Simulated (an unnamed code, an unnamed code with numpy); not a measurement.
# Band extrema and thermoelectric coefficients of SiC (Moissanite 3C), part 2 of 2

Aim: where do the bands of SiC (Moissanite 3C) have their extrema, how heavy are electrons and holes, and what Seebeck coefficient follows?

unnamed code; DFT PBE, scalar-relativistic, plane waves, PAW.

So far, gap on the ground-state mesh (eV): step 2 (a first look on a coarse mesh) 1.36; step 5 (k-mesh 10×10×10, smearing width 0.01 eV, other band count) 1.36.

## 6. Boltzmann transport at constant relaxation time

The bands are interpolated by star functions and summed on a fine mesh. With rigid bands and one relaxation time τ, the Seebeck coefficient is free of τ and the conductivities scale with it.

This step: DFT PBE, scalar-relativistic, plane waves, PAW (unnamed code with numpy post-processing).

Numbers from this step:

```
hole density-of-states mass at 300 K     : 3.19 m_e, all valleys
electron density-of-states mass at 300 K : 0.69 m_e, all valleys; rough where light
gap used                                 : 1.359 eV
```

Rigid bands, constant relaxation time; rows that the mesh does not resolve are left out; x, y and z agree. Transport, by row, the first 40 of 47 rows:

```
T (K)  doping (cm^-3, + holes)  mu - E_VBM (eV)  S x (uV/K)  sigma/tau x (1/(Ω m s))  kappa_e/tau x (W/(m K s))  S² sigma/tau x (W/(m K² s))  R_H, B along z (cm³/C)  Lorenz number (1e-8 V²/K²)  conductivity mass (m_e)  minority/majority carriers  mean S with tau ~ 1/DOS (uV/K)
  300                 -1.00e21            1.846       -21.7                  7.76e19                    5.63e14                      3.65e10                -0.00572                        2.42                    0.363                    1.40e-32                           -10.4
  300                 -3.00e20            1.587         -46                  2.60e19                    1.83e14                      5.49e10                 -0.0193                        2.35                    0.326                    1.00e-27                           -27.7
  300                 -1.00e20            1.467       -89.7                  9.11e18                    5.96e13                      7.32e10                 -0.0577                        2.18                    0.309                    3.20e-25                           -62.5
  300                 -1.00e19            1.356      -249.7                  9.42e17                    5.33e12                      5.88e10                  -0.575                        1.88                    0.299                    2.30e-22                          -206.4
  300                 -3.00e18            1.321      -349.9                  2.84e17                    1.57e12                      3.47e10                   -1.91                        1.84                    0.298                    3.10e-21                          -304.4
  300                 -1.00e18            1.291      -443.5                  9.46e16                    5.20e11                      1.86e10                   -5.74                        1.83                    0.298                    2.90e-20                          -397.4
  300                 -1.00e17            1.231      -641.5                  9.46e15                    5.19e10                       3.89e9                   -57.4                        1.83                    0.298                    3.00e-18                            -595
  300                  1.00e17           0.1879       833.3                  5.03e15                    2.38e10                       3.50e9                    53.3                        1.58                     0.56                    3.00e-18                             799
  300                  1.00e18           0.1283       634.9                  5.03e16                    2.39e11                      2.03e10                    5.33                        1.58                     0.56                    3.00e-20                           600.7
  300                  3.00e18           0.0998       540.3                  1.51e17                    7.16e11                      4.41e10                    1.77                        1.58                     0.56                    3.30e-21                           506.2
  300                  1.00e19           0.0682       436.7                  5.03e17                    2.39e12                      9.59e10                   0.531                        1.59                    0.561                    2.90e-22                             403
  300                  3.00e19           0.0387       342.7                  1.50e18                    7.21e12                      1.76e11                   0.176                         1.6                    0.563                    3.10e-23                           310.1
  300                  1.00e20           0.0035       241.3                  4.94e18                    2.45e13                      2.88e11                  0.0519                        1.65                    0.571                    2.40e-24                           212.1
  300                  3.00e20          -0.0365       153.5                  1.42e19                    7.66e13                      3.35e11                  0.0165                        1.79                    0.594                    1.70e-25                           130.1
  300                  1.00e21          -0.1096        76.4                  4.28e19                    2.79e14                      2.50e11                 0.00446                        2.17                    0.658                    3.00e-27                            55.5
  600                 -1.00e21            1.841       -43.4                  7.72e19                    1.09e15                      1.46e11                -0.00571                        2.36                    0.365                    1.40e-16                           -21.9
  600                 -3.00e20            1.578       -88.3                  2.56e19                    3.35e14                      2.00e11                 -0.0193                        2.18                     0.33                    7.50e-14                           -57.7
  600                 -1.00e20            1.447      -154.7                  8.91e18                    1.07e14                      2.13e11                 -0.0578                           2                    0.316                    2.80e-12                          -116.2
  600                 -3.00e19            1.356      -245.9                  2.72e18                    3.08e13                      1.65e11                  -0.192                        1.89                     0.31                    5.50e-11                          -201.9
  600                 -1.00e19            1.291      -336.8                  9.13e17                    1.01e13                      1.04e11                  -0.577                        1.85                    0.309                    5.80e-10                          -290.7
  600                 -3.00e18            1.225      -439.1                  2.74e17                    3.02e12                      5.29e10                   -1.92                        1.83                    0.308                     6.90e-9                          -392.2
  600                 -1.00e18            1.168      -533.4                  9.15e16                    1.00e12                      2.60e10                   -5.77                        1.83                    0.308                     6.30e-8                          -486.3
  600                 -1.00e17            1.048      -731.6                  9.15e15                    1.01e11                       4.90e9                   -57.7                        1.83                    0.308                     6.30e-6                          -684.4
  600                  1.00e17           0.4292       912.5                  4.51e15                    4.50e10                       3.76e9                    48.5                        1.66                    0.625                     6.30e-6                           880.7
  600                  1.00e18           0.3101       714.1                  4.51e16                    4.48e11                      2.30e10                    4.85                        1.65                    0.625                     6.30e-8                           682.6
  600                  3.00e18           0.2532       619.5                  1.35e17                    1.34e12                      5.19e10                    1.62                        1.65                    0.625                     7.00e-9                             588
  600                  1.00e19           0.1906       515.9                  4.51e17                    4.48e12                      1.20e11                   0.485                        1.66                    0.625                    6.30e-10                           484.4
  600                  3.00e19           0.1329       421.5                  1.35e18                    1.35e13                      2.40e11                   0.161                        1.66                    0.627                    6.80e-11                           390.2
  600                  1.00e20           0.0675       318.9                  4.47e18                    4.53e13                      4.54e11                   0.048                        1.69                    0.631                    5.80e-12                           288.2
  600                  3.00e20           0.0014       227.7                  1.32e19                    1.39e14                      6.82e11                  0.0157                        1.76                    0.643                    5.40e-13                           198.1
  600                  1.00e21          -0.0935       136.8                  4.16e19                    4.87e14                      7.78e11                 0.00446                        1.95                    0.677                    2.60e-14                           109.6
  900                 -1.00e21            1.832       -64.5                  7.65e19                    1.57e15                      3.19e11                -0.00571                        2.28                    0.368                    4.00e-11                           -34.4
  900                 -3.00e20             1.56      -124.1                  2.52e19                    4.67e14                      3.87e11                 -0.0193                        2.06                    0.336                     4.40e-9                           -85.6
  900                 -1.00e20            1.413      -200.7                  8.69e18                    1.51e14                      3.50e11                 -0.0578                        1.92                    0.324                     8.80e-8                          -156.7
  900                 -3.00e19            1.297      -297.1                  2.64e18                    4.42e13                      2.33e11                  -0.193                        1.86                     0.32                     1.30e-6                          -250.1
  900                 -1.00e19            1.204      -389.6                  8.85e17                    1.46e13                      1.34e11                  -0.578                        1.84                    0.318                     1.30e-5                          -341.6
  900                 -3.00e18            1.109      -492.4                  2.66e17                    4.44e12                      6.45e10                   -1.93                        1.85                    0.318                     1.50e-4                          -444.1
  900                 -1.00e18            1.023      -585.7                  8.89e16                    1.65e12                      3.05e10                   -5.76                        2.06                    0.318                      0.0013                          -538.2
  900                 -1.00e17           0.8528      -681.5                  1.04e16                    1.79e12                       4.86e9                   -45.7                          19                        -                        0.11                            -716
  900                  1.00e17             0.68       598.9                  5.83e15                    2.99e12                       2.09e9                    11.4                          57                        -                        0.11                          -292.8
```

Mean of the diagonal. Table of Seebeck coefficient by p-type doping:

```
p-type doping (cm^-3)  300 K (μV/K)  600 K (μV/K)  900 K (μV/K)
               1.0e17           833           912           599
               1.0e18           635           714           758
               3.0e18           540           620           668
               1.0e19           437           516           565
               3.0e19           343           422           470
               1.0e20           241           319           368
               3.0e20           154           228           275
               1.0e21          76.4           137           179
```

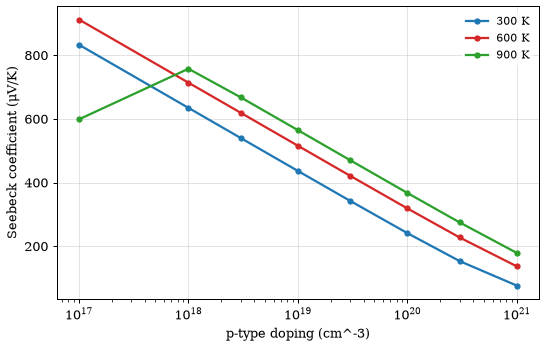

Seebeck coefficient against p-type doping.

Table of density of states by energy, zero at the valence-band maximum; read off at these points:

```
energy (eV)  density of states (states/eV/cell)
      -1.48                                1.12
      -1.40                               0.978
      -1.28                                1.08
      -1.20                               0.952
      -1.14                                1.11
      -1.06                                1.07
      -1.00                               0.836
      -0.80                               0.619
      -0.60                               0.557
      -0.40                               0.415
      -0.20                               0.312
       0.00                               0.017
       0.20                                   0
       0.40                                   0
       0.60                                   0
       0.80                                   0
       1.00                                   0
       1.20                                   0
       1.40                              0.0170
       1.60                               0.049
       1.80                               0.065
       2.00                               0.089
       2.20                               0.116
       2.40                               0.150
       2.60                               0.199
       2.80                               0.219
```

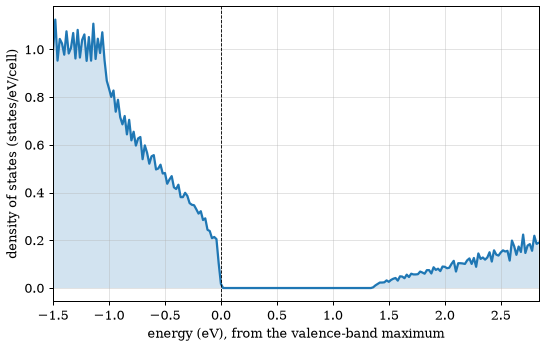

Density of states, plotted against energy.

Settings: bands on 20×20×20 points, 1607 star functions (5 a point), sums on 120×120×120; no shift of the gap.

The thermal density-of-states mass of electrons, 0.69 mₑ, agrees with 0.65 mₑ from the curvature and the valley count.

## 7. Results

| Item | Value |
| --- | --- |
| gap | 1.359 eV, indirect |
| valence-band maximum | Γ |
| conduction-band minimum | X |
| electron masses (mₑ) | 0.218, 0.218, 0.631 |
| electron valleys | 3 |
| hole masses along [100], from the top branch down (mₑ) | 0.595, 0.595, 0.368 |
| hole masses along [111], from the top branch down (mₑ) | 1.65, 1.65, 0.205 |
| Seebeck coefficient at 300 K, n-type 1e19 cm⁻³ (x, y, z) | -250, -250, -250 µV/K |
| Seebeck coefficient at 300 K, p-type 1e19 cm⁻³ (x, y, z) | 437, 437, 437 µV/K |

SiC (Moissanite 3C) has an indirect gap of 1.36 eV at this level, from Γ to X, with conductivity masses of 0.28 mₑ (from the curvature) for electrons and 0.56 mₑ (thermal average) for holes. The conduction valley is anisotropic: its heaviest mass is 2.9 times its lightest. The valence top is 3-fold degenerate, so holes have several branches whose masses depend on direction. At 1e20 cm⁻³ and 300 K the power factor over τ is larger for holes, by a factor of 3.9; equal relaxation times are assumed, which favours heavy bands. At low doping and high temperature, carriers excited across this gap cut the Seebeck coefficient and raise the Lorenz number. Between 1e17 and 1e18 cm⁻³ the Seebeck coefficient of holes falls by 198 µV/K, the (k/e) ln 10 = 198 µV/K a decade of a non-degenerate gas. At 300 K and 1e18 cm⁻³ the holes give a Lorenz number of 1.58e-8 V²/K², against 1.86e-8 for one parabolic band: bands that are flat along one direction or narrow against kT pull it down (1.49e-8 in two dimensions). Semilocal functionals usually give gaps that are too small, and light masses that are too light along with them. The cell is held at the given size, where this functional leaves a pressure of 3.3 GPa; gaps, masses and elastic constants belong to that cell. Without spin–orbit coupling the valence top is threefold; the coupling would split off one band and change the heavy-hole masses.

Measured cost of this study's runs, whether or not they are used above (unnamed code, PBE, SiC, 2 atoms, cutoff 420 eV), all on 4 threads of Arm Neoverse V1, shared host:

| run | k-mesh | dense mesh | wall time |
| --- | --- | --- | --- |
| SCF | 8×8×8 | – | 0.93 s |
| SCF | 10×10×10 | – | 0.58 s |
| SCF, dense-mesh levels and bands, from a saved state | 10×10×10 | 20×20×20 | 1.8 s |
| SCF and states at listed k-points, from a saved state | 10×10×10 | – | 1.1 s |

[Launcher and loader lines and one remark on files are left out of these logs.]

[Logs are printed without paths, hosts, clocks, repeated set-up lines and the standing remarks that a program may print on its own settings, such as how far it seeks lower states.]

[Hosts, paths, dates, database ids (printed as entryN), source tags and the programs' standing remarks are cut or masked in the printed files.]
